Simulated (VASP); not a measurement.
# CrCuO4: structure and properties in VASP, part 2 of 10

What structure and properties does PBEsol + D3(BJ) + U give CrCuO4, and how near are they to the measured ones? Left out of this account: 1 further run (relaxation: it shows nothing beyond the runs told). The start is a computed cell from the Materials Project.

VASP 6.6.1; PBEsol with D3(BJ), DFT+U (Cr d 4 eV, Cu d 4 eV), spin-polarised from a ferromagnetic start; plane waves and PAW (Cr_pv, Cu, O).

So far: The starting structure; First try; Relaxing cell and atoms (PBEsol + D3(BJ) + U).

## Step 3: Relaxing cell and atoms (PBEsol + D3(BJ) + U) (continued)

Parts of OUTCAR (step 3):

```text
ion  position               nearest neighbor table
   1  0.633  0.367  0.250-  10 1.61  12 1.61   6 1.76   7 1.76
   2  0.367  0.633  0.750-   9 1.61  11 1.61   5 1.76   8 1.76
   3  0.000  0.000  0.500-   5 1.98   6 1.98   7 1.98   8 1.98  10 2.38  11 2.38
   4  0.000  0.000  0.000-   5 1.98   6 1.98   7 1.98   8 1.98   9 2.38  12 2.38
   5  0.741  0.785  0.750-   2 1.76   3 1.98   4 1.98
   6  0.259  0.215  0.250-   1 1.76   3 1.98   4 1.98
   7  0.785  0.741  0.250-   1 1.76   3 1.98   4 1.98
   8  0.215  0.259  0.750-   2 1.76   3 1.98   4 1.98
   9  0.263  0.737  0.970-   2 1.61   4 2.38
  10  0.737  0.263  0.470-   1 1.61   3 2.38
  11  0.263  0.737  0.530-   2 1.61   3 2.38
  12  0.737  0.263  0.030-   1 1.61   4 2.38

  LATTYP: Found a base centered orthorhombic cell.
 ALAT       =     5.4831540000
 B/A-ratio  =     1.6439775356
 C/A-ratio  =     1.0865175408

 Subroutine GETGRP returns: Found  8 space group operations
 (whereof  4 operations were pure point group operations)

The static configuration has the point symmetry C_2h.
 The point group associated with its full space group is D_2h.

 Found     27 irreducible k-points:

   k-points           NKPTS =     27   k-points in BZ     NKDIM =     27   number of bands    NBANDS=     70

   dimension x,y,z NGX =    40 NGY =   40 NGZ =   48
   dimension x,y,z NGXF=    80 NGYF=   80 NGZF=   96

   ENCUT  =  520.0 eV  38.22 Ry    6.18 a.u.   9.81  9.81 11.08*2*pi/ulx,y,z

   NELECT =      94.0000    total number of electrons

 k-points in reciprocal lattice and weights: Automatic mesh
   0.00000000  0.00000000  0.00000000       0.010
   0.20000000  0.00000000  0.00000000       0.040
   0.40000000  0.00000000  0.00000000       0.040
   0.20000000  0.20000000  0.00000000       0.020
   0.40000000  0.20000000  0.00000000       0.040
  -0.40000000  0.20000000  0.00000000       0.040
  -0.20000000  0.20000000  0.00000000       0.020
   0.40000000  0.40000000  0.00000000       0.020
  -0.40000000  0.40000000  0.00000000       0.020
[...]
0.40000000  0.40000000  0.50000000       0.020
  -0.40000000  0.40000000  0.50000000       0.020

 Edisp (eV)   -1.96129

atom =   1  type =  1  l = 2

 onsite density matrix

spin component  1

  0.4645  0.0000  0.0000  0.0000  0.0000
  0.0000  0.5779  0.0000  0.0000 -0.0000
  0.0000  0.0000  0.4942  0.0000 -0.0606
  0.0000  0.0000  0.0000  0.3755 -0.0000
  0.0000 -0.0000 -0.0606 -0.0000  0.3959

spin component  2

  0.4447  0.0000  0.0000 -0.0000  0.0000
  0.0000  0.5791  0.0000  0.0000 -0.0000
  0.0000  0.0000  0.4946  0.0000 -0.0618
 -0.0000  0.0000  0.0000  0.3735  0.0000
  0.0000 -0.0000 -0.0618  0.0000  0.4094

 occupancies and eigenvectors

  o =  0.3671  v =  0.0000 -0.0000  0.4300 -0.0000  0.9028  0.0000  0.0000  0.0000  0.0000  0.0000      0.0000  0.0000  0.0000  0.0000  0.0000  0.0000  0.0000  0.0000  0.0000  0.0000
  o =  0.3735  v =  0.0000  0.0000  0.0000  0.0000  0.0000  0.0000 -0.0000 -0.0000  1.0000 -0.0000      0.0000  0.0000  0.0000  0.0000  0.0000  0.0000  0.0000  0.0000  0.0000  0.0000
  o =  0.3755  v =  0.0000 -0.0000 -0.0000 -1.0000 -0.0000  0.0000  0.0000  0.0000  0.0000  0.0000      0.0000  0.0000  0.0000  0.0000  0.0000  0.0000  0.0000  0.0000  0.0000  0.0000
  o =  0.3769  v =  0.0000  0.0000  0.0000  0.0000  0.0000  0.0000 -0.0000 -0.4649 -0.0000 -0.8854      0.0000  0.0000  0.0000  0.0000  0.0000  0.0000  0.0000  0.0000  0.0000  0.0000
  o =  0.4447  v =  0.0000  0.0000  0.0000  0.0000  0.0000  1.0000  0.0000  0.0000  0.0000  0.0000      0.0000  0.0000  0.0000  0.0000  0.0000  0.0000  0.0000  0.0000  0.0000  0.0000
  o =  0.4645  v =  1.0000  0.0000  0.0000  0.0000  0.0000  0.0000  0.0000  0.0000  0.0000  0.0000      0.0000  0.0000  0.0000  0.0000  0.0000  0.0000  0.0000  0.0000  0.0000  0.0000
  o =  0.5231  v =  0.0000 -0.0000  0.9028  0.0000 -0.4300  0.0000  0.0000  0.0000  0.0000  0.0000      0.0000  0.0000  0.0000  0.0000  0.0000  0.0000  0.0000  0.0000  0.0000  0.0000
  o =  0.5270  v =  0.0000  0.0000  0.0000  0.0000  0.0000  0.0000  0.0000  0.8854 -0.0000 -0.4649      0.0000  0.0000  0.0000  0.0000  0.0000  0.0000  0.0000  0.0000  0.0000  0.0000
  o =  0.5779  v =  0.0000 -1.0000 -0.0000  0.0000  0.0000  0.0000  0.0000  0.0000  0.0000  0.0000      0.0000  0.0000  0.0000  0.0000  0.0000  0.0000  0.0000  0.0000  0.0000  0.0000
  o =  0.5791  v =  0.0000  0.0000  0.0000  0.0000  0.0000  0.0000 -1.0000  0.0000 -0.0000 -0.0000      0.0000  0.0000  0.0000  0.0000  0.0000  0.0000  0.0000  0.0000  0.0000  0.0000

atom =   2  type =  1  l = 2

 onsite density matrix

spin component  1

spin component  2

 occupancies and eigenvectors

  o =  0.3671  v =  0.0000 -0.0000  0.4300  0.0000  0.9028  0.0000  0.0000  0.0000  0.0000  0.0000      0.0000  0.0000  0.0000  0.0000  0.0000  0.0000  0.0000  0.0000  0.0000  0.0000
  o =  0.3735  v =  0.0000  0.0000  0.0000  0.0000  0.0000  0.0000  0.0000  0.0000  1.0000  0.0000      0.0000  0.0000  0.0000  0.0000  0.0000  0.0000  0.0000  0.0000  0.0000  0.0000
  o =  0.3755  v =  0.0000 -0.0000  0.0000 -1.0000  0.0000  0.0000  0.0000  0.0000  0.0000  0.0000      0.0000  0.0000  0.0000  0.0000  0.0000  0.0000  0.0000  0.0000  0.0000  0.0000
  o =  0.3769  v =  0.0000  0.0000  0.0000  0.0000  0.0000  0.0000  0.0000 -0.4649  0.0000 -0.8854      0.0000  0.0000  0.0000  0.0000  0.0000  0.0000  0.0000  0.0000  0.0000  0.0000
  o =  0.4447  v =  0.0000  0.0000  0.0000  0.0000  0.0000  1.0000  0.0000  0.0000  0.0000  0.0000      0.0000  0.0000  0.0000  0.0000  0.0000  0.0000  0.0000  0.0000  0.0000  0.0000
  o =  0.4645  v =  1.0000  0.0000  0.0000  0.0000  0.0000  0.0000  0.0000  0.0000  0.0000  0.0000      0.0000  0.0000  0.0000  0.0000  0.0000  0.0000  0.0000  0.0000  0.0000  0.0000
  o =  0.5231  v =  0.0000 -0.0000  0.9028  0.0000 -0.4300  0.0000  0.0000  0.0000  0.0000  0.0000      0.0000  0.0000  0.0000  0.0000  0.0000  0.0000  0.0000  0.0000  0.0000  0.0000
  o =  0.5270  v =  0.0000  0.0000  0.0000  0.0000  0.0000  0.0000 -0.0000  0.8854  0.0000 -0.4649      0.0000  0.0000  0.0000  0.0000  0.0000  0.0000  0.0000  0.0000  0.0000  0.0000
  o =  0.5779  v =  0.0000 -1.0000 -0.0000  0.0000 -0.0000  0.0000  0.0000  0.0000  0.0000  0.0000      0.0000  0.0000  0.0000  0.0000  0.0000  0.0000  0.0000  0.0000  0.0000  0.0000
  o =  0.5791  v =  0.0000  0.0000  0.0000  0.0000  0.0000  0.0000 -1.0000 -0.0000  0.0000  0.0000      0.0000  0.0000  0.0000  0.0000  0.0000  0.0000  0.0000  0.0000  0.0000  0.0000

atom =   3  type =  2  l = 2

 onsite density matrix

spin component  1

  0.9703  0.0000  0.0000  0.0057  0.0000
  0.0000  0.9696  0.0017  0.0000  0.0002
  0.0000  0.0017  0.9758  0.0000  0.0016
[...]
o =  0.9692  v =  0.0000  0.9695  0.2447  0.0000 -0.0174  0.0000  0.0000  0.0000  0.0000  0.0000      0.0000  0.0000  0.0000  0.0000  0.0000  0.0000  0.0000  0.0000  0.0000  0.0000
  o =  0.9696  v = -0.9913  0.0000  0.0000 -0.1316  0.0000  0.0000  0.0000  0.0000  0.0000  0.0000      0.0000  0.0000  0.0000  0.0000  0.0000  0.0000  0.0000  0.0000  0.0000  0.0000
  o =  0.9728  v =  0.0000  0.0000  0.0000  0.0000  0.0000  0.0000 -0.1188  0.8911  0.0000  0.4380      0.0000  0.0000  0.0000  0.0000  0.0000  0.0000  0.0000  0.0000  0.0000  0.0000
  o =  0.9747  v =  0.0000  0.0000  0.0000  0.0000  0.0000  0.0000  0.1318 -0.4231  0.0000  0.8965      0.0000  0.0000  0.0000  0.0000  0.0000  0.0000  0.0000  0.0000  0.0000  0.0000
  o =  0.9755  v =  0.0000 -0.2284  0.8744  0.0000 -0.4281  0.0000  0.0000  0.0000  0.0000  0.0000      0.0000  0.0000  0.0000  0.0000  0.0000  0.0000  0.0000  0.0000  0.0000  0.0000
  o =  0.9796  v =  0.0000  0.0895 -0.4190  0.0000 -0.9036  0.0000  0.0000  0.0000  0.0000  0.0000      0.0000  0.0000  0.0000  0.0000  0.0000  0.0000  0.0000  0.0000  0.0000  0.0000
  o =  1.0129  v = -0.1316  0.0000  0.0000  0.9913  0.0000  0.0000  0.0000  0.0000  0.0000  0.0000      0.0000  0.0000  0.0000  0.0000  0.0000  0.0000  0.0000  0.0000  0.0000  0.0000

 average (electrostatic) potential at core
       1 -75.2746       2 -75.2746       3 -67.6722       4 -67.6722       5 -72.3721
       6 -72.3721       7 -72.3721       8 -72.3721       9 -72.4436      10 -72.4436
      11 -72.4436      12 -72.4436

 E-fermi :   2.6826

 spin component 1
 k-point     1 :       0.0000    0.0000    0.0000
  band No.  band energies     occupation
    ...
     44       0.5936      1.00000
     45       1.2320      1.00000
     46       1.4308      1.00000
     47       1.8142      1.00000
     48       1.9955      1.00000
     49       4.1405      0.00000
     50       4.7752      0.00000
     51       4.9605      0.00000
     52       5.0486      0.00000
     53       5.9239      0.00000
    ...

 k-point     2 :       0.2000    0.0000    0.0000
  band No.  band energies     occupation
    ...
     44       0.8106      1.00000
     45       1.2232      1.00000
     46       1.6228      1.00000
     47       1.6399      1.00000
     48       2.0843      1.00000
     49       4.3185      0.00000
     50       4.7623      0.00000
     51       4.8181      0.00000
     52       4.9904      0.00000
     53       5.6423      0.00000
    ...

 k-point     3 :       0.4000    0.0000    0.0000
  band No.  band energies     occupation
    ...
     44       0.8046      1.00000
     45       1.3745      1.00000
     46       1.5255      1.00000
     47       1.8215      1.00000
     48       2.1583      1.00000
     49       4.5636      0.00000
     50       4.5740      0.00000
     51       4.7986      0.00000
     52       4.8467      0.00000
     53       5.3582      0.00000
    ...

 k-point     4 :       0.2000    0.2000    0.0000
  band No.  band energies     occupation
    ...
     44       0.7591      1.00000
     45       1.3658      1.00000
     46       1.4416      1.00000
     47       1.7831      1.00000
     48       2.1560      1.00000
     49       4.5537      0.00000
     50       4.6650      0.00000
     51       4.7422      0.00000
     52       4.8238      0.00000
     53       5.3395      0.00000
    ...

 k-point     5 :       0.4000    0.2000    0.0000
  band No.  band energies     occupation
    ...
     44       0.8158      1.00000
     45       1.3451      1.00000
     46       1.5432      1.00000
     47       1.9104      1.00000
     48       2.1578      1.00000
     49       4.4633      0.00000
     50       4.6379      0.00000
     51       4.7749      0.00000
     52       4.8542      0.00000
     53       5.3098      0.00000
    ...

 k-point     6 :      -0.4000    0.2000    0.0000
  band No.  band energies     occupation
    ...
     44       0.8500      1.00000
     45       1.1851      1.00000
     46       1.7258      1.00000
     47       1.8701      1.00000
     48       2.2017      1.00000
     49       4.4865      0.00000
     50       4.4879      0.00000
     51       4.8154      0.00000
     52       5.1024      0.00000
     53       5.5953      0.00000
    ...

 Edisp (eV)   -1.96145

  Total       0.02392     0.01841     0.01456     0.00000     0.00000     0.00000
  in kB       0.28359     0.21830     0.17266     0.00000     0.00000     0.00000
  external pressure =        0.22 kB  Pullay stress =        0.00 kB

  energy-cutoff  :      520.00
  volume of cell :      135.11
      direct lattice vectors                 reciprocal lattice vectors
     2.698658062 -4.311355331  0.000000000     0.185277271 -0.115972812 -0.000000000
     2.698658062  4.311355331 -0.000000000     0.185277271  0.115972812  0.000000000
     0.000000000 -0.000000000  5.806433758     0.000000000  0.000000000  0.172222752

 POSITION                                       TOTAL-FORCE (eV/Angst)
 -----------------------------------------------------------------------------------
      2.69866     -1.13282      1.45161         0.000000     -0.003397     -0.000000
      2.69866      1.13282      4.35483         0.000000      0.003397     -0.000000
      0.00000     -0.00000      2.90322         0.000000      0.000000     -0.000000
      0.00000     -0.00000      0.00000         0.000000     -0.000000     -0.000000
      4.11614      0.15477      4.35483        -0.005024     -0.003298     -0.000000
      1.28117     -0.15477      1.45161         0.005024      0.003298     -0.000000
      4.11614     -0.15477      1.45161        -0.005024      0.003298     -0.000000
      1.28117      0.15477      4.35483         0.005024     -0.003298     -0.000000
      2.69866      2.05634      5.65388         0.000000     -0.005456      0.005007
      2.69866     -2.05634      2.75067         0.000000      0.005456      0.005007
      2.69866      2.05634      3.05577         0.000000     -0.005456     -0.005007
      2.69866     -2.05634      0.15255         0.000000      0.005456     -0.005007
 -----------------------------------------------------------------------------------
    total drift:                               -0.000000     -0.000000      0.000000

  FREE ENERGIE OF THE ION-ELECTRON SYSTEM (eV)
  ---------------------------------------------------
  free  energy   TOTEN  =       -76.6480353480 eV

  energy  without entropy=      -76.6480353480  energy(sigma->0) =      -76.64803535

 reached required accuracy - stopping structural energy minimisation

 total charge
# of ion       s       p       d       tot
------------------------------------------
    1        0.544   6.719   4.545  11.807
    2        0.544   6.719   4.545  11.807
    3        0.348   0.408   9.120   9.876
    4        0.348   0.408   9.120   9.876
    5        1.564   3.437   0.000   5.001
    6        1.564   3.437   0.000   5.001
    7        1.564   3.437   0.000   5.001
    8        1.564   3.437   0.000   5.001
    9        1.602   3.339   0.000   4.940
   10        1.602   3.339   0.000   4.940
   11        1.602   3.339   0.000   4.940
   12        1.602   3.339   0.000   4.940
--------------------------------------------------
tot         14.448  41.356  27.330  83.133

 magnetization (x)
# of ion       s       p       d       tot
------------------------------------------
    1        0.002   0.006   0.007   0.015
    2        0.002   0.006   0.007   0.015
    3       -0.002  -0.001   0.673   0.670
    4       -0.002  -0.001   0.673   0.670
    5        0.009   0.093   0.000   0.102
    6        0.009   0.093   0.000   0.102
    7        0.009   0.093   0.000   0.102
    8        0.009   0.093   0.000   0.102
    9        0.000   0.035   0.000   0.035
   10        0.000   0.035   0.000   0.035
   11        0.000   0.035   0.000   0.035
   12        0.000   0.035   0.000   0.035
--------------------------------------------------
tot          0.038   0.519   1.359   1.916

[... 6 further parts left out ...]
```

The magnetic state follows from one typed start and may not be the lowest. Experiment finds antiferromagnetic order in this phase (below 8.2 K, arxiv:1106.0662), so this ferromagnetic run describes another state. The gap is read on the k-mesh alone, so it is an upper bound where the band edges lie off the mesh. Direct gaps are counted within one spin. The valence top and the conduction bottom belong to opposite spins. The PAW data sets were made with PBE, which is usual practice but a small mismatch for other functionals. After so large a change of volume the plane waves of the start cell no longer fit, so the final stress carries a basis-set error. The run keeps the 8 symmetry operations of its start, so it cannot find a distortion of lower symmetry.

The steps of the relaxation (22 of 38):

```
step  energy less that of the first step (eV)  largest force (eV/Å)  pressure (GPa)  volume (Å³)
   1                                   0.0000                0.8920           -9.05       147.23
   3                                  -0.1765                0.8894           -2.17       142.50
   5                                  -0.2257                0.5217           -0.88       140.02
   6                                  -0.2592                0.2178            0.43       137.21
   8                                  -0.2709                0.1885           -0.68       137.03
  10                                  -0.2782                0.1544           -0.76       136.54
  12                                  -0.2822                0.2616           -0.24       135.90
  13                                  -0.2839                0.1319           -0.22       135.69
  15                                  -0.2846                0.0959           -0.08       135.46
  17                                  -0.2861                0.0738            0.44       135.03
  19                                  -0.2867                0.0285            0.06       135.08
  20                                  -0.2868                0.0203            0.01       135.11
  22                                  -0.2869                0.0629            0.01       135.17
  24                                  -0.2873                0.0360           -0.11       135.22
  26                                  -0.2876                0.0284            0.04       135.21
  27                                  -0.2876                0.0312           -0.10       135.20
  29                                  -0.2877                0.0455            0.05       135.16
  31                                  -0.2878                0.0209            0.10       135.08
  33                                  -0.2879                0.0130            0.01       135.13
  34                                  -0.2879                0.0142           -0.06       135.14
  36                                  -0.2879                0.0420           -0.02       135.13
  38                                  -0.2880                0.0074            0.02       135.11
```

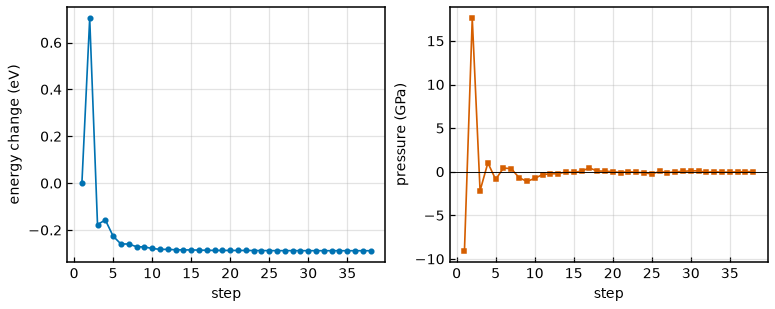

Energy and pressure along the relaxation.

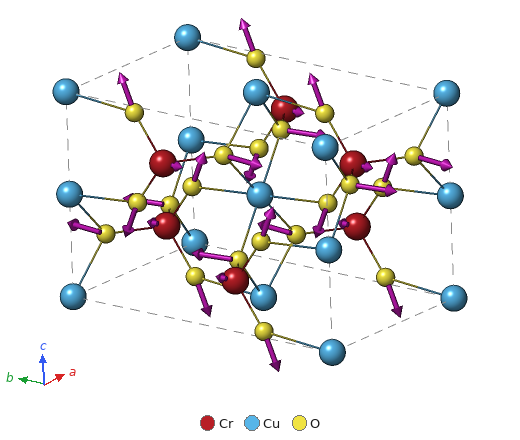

Displacements in the relaxation, exaggerated, measured against the changing cell; the longest in the cell stands for 0.04 Å. Some periodic images of atoms are drawn too.

```
conventional cell, symmetrised  before  after  change
                         a (Å)   5.483  5.397  -1.6 %
                         b (Å)   9.014  8.623  -4.3 %
                         c (Å)   5.958  5.806  -2.5 %
              volume (Å³/atom)   12.27  11.26  -8.2 %
```

The atoms that moved most (Å, as changes of fractional coordinates times the final cell):

```
atom      dx      dy      dz  length
  O8   0.005  -0.035   0.000   0.035
  O6   0.005   0.035   0.000   0.035
  O7  -0.005   0.035   0.000   0.035
  O5  -0.005  -0.035   0.000   0.035
 O12   0.000  -0.010  -0.024   0.026
 O10   0.000  -0.010   0.024   0.026
 O11   0.000   0.010  -0.024   0.026
  O9   0.000   0.010   0.024   0.026
```

Final coordinates:

```xyz
12
Lattice="2.6987 -4.3114 0.0000 2.6987 4.3114 0.0000 0.0000 0.0000 5.8064" Properties=species:S:1:pos:R:3 pbc="T T T"
Cr    2.6987   -1.1328    1.4516
Cr    2.6987    1.1328    4.3548
Cu    0.0000    0.0000    2.9032
Cu    0.0000    0.0000    0.0000
O     4.1161    0.1548    4.3548
O     1.2812   -0.1548    1.4516
O     4.1161   -0.1548    1.4516
O     1.2812    0.1548    4.3548
O     2.6987    2.0563    5.6539
O     2.6987   -2.0563    2.7507
O     2.6987    2.0563    3.0558
O     2.6987   -2.0563    0.1525
```

This step gave:

* electrons: 94
* bands: 70
* irreducible k-points: 27
* symmetry operations: 8
* free energy (TOTEN): -76.6480 eV
* Fermi energy: 2.683 eV
* pressure: 0.02249 GPa
* moment of the cell, from the last line of the log: 2 μB
* metallic: no
* valence top at k: -0.4, 0.4, 0
* conduction bottom at k: 0, 0, 0.5
* least direct gap on the k-mesh, within one spin: 1.284 eV
* SCF cycles over all ionic steps: 290
* gap on the k-mesh: 1.089 eV

Spin moment in the PAW sphere by atom:

```
atom  spin moment in the PAW sphere (μB)
 Cr1                               0.015
 Cr2                               0.015
 Cu3                               0.670
 Cu4                               0.670
  O5                               0.102
  O6                               0.102
  O7                               0.102
  O8                               0.102
  O9                               0.035
 O10                               0.035
 O11                               0.035
 O12                               0.035
```

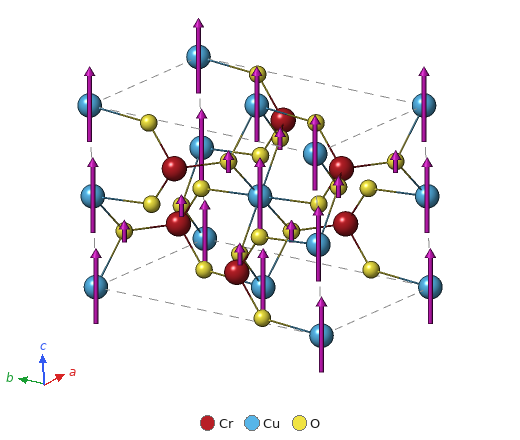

Spin moment in the PAW sphere as arrows, the longest 0.67 μB. Up and down stand for the sign. Arrows give size and sign along the axis of quantisation, drawn up and down the page. Each arrow also spans its atom, so small moments look longer than they are. Some periodic images of atoms are drawn too.

It ends with a largest force of 0.007 eV/Å and a pressure of 0.02 GPa.

Measured cost of this study's runs, whether or not they are used above (VASP, PBEsol+U+D3(BJ), spin-polarised, CrCuO4, 12 atoms, cutoff 520 eV), all on 8 MPI ranks of AMD EPYC 7R43 (Zen 3), shared host:

| run | k-mesh | runs | wall time |
| --- | --- | --- | --- |
| cell relaxation | 5×5×4 | 2 | 4.4 to 45 min each |
| SCF | 5×5×4 | 1 | 7.2 min |
| SCF and bands | 5×5×4 | 1 | 13 min |
| SCF and DOS | 7×7×6 | 1 | 13 min |
| finite displacements | 5×5×4 | 1 | 50 min |
| SCF and optical response | 7×7×6 | 1 | 15 min |
| SCF and field gradients | 5×5×4 | 1 | 3.5 min |

(Part 2 of 10 ends here.)

[Lines on the potential files, build, host, timing and source positions are cut from VASP's logs without a mark.]

[Logs are printed without paths, hosts, clocks, repeated set-up lines and the standing remarks that a program may print on its own settings, such as how far it seeks lower states.]

[Hosts, paths, dates, database ids (printed as entryN), source tags and the programs' standing remarks are cut or masked in the printed files.]

[A measured line is paired with the nearest computed mode of its activity, which favours agreement.]

[In band tables of VASP the shares of atoms and orbitals are scaled to a sum of 1 inside the atoms' spheres.]
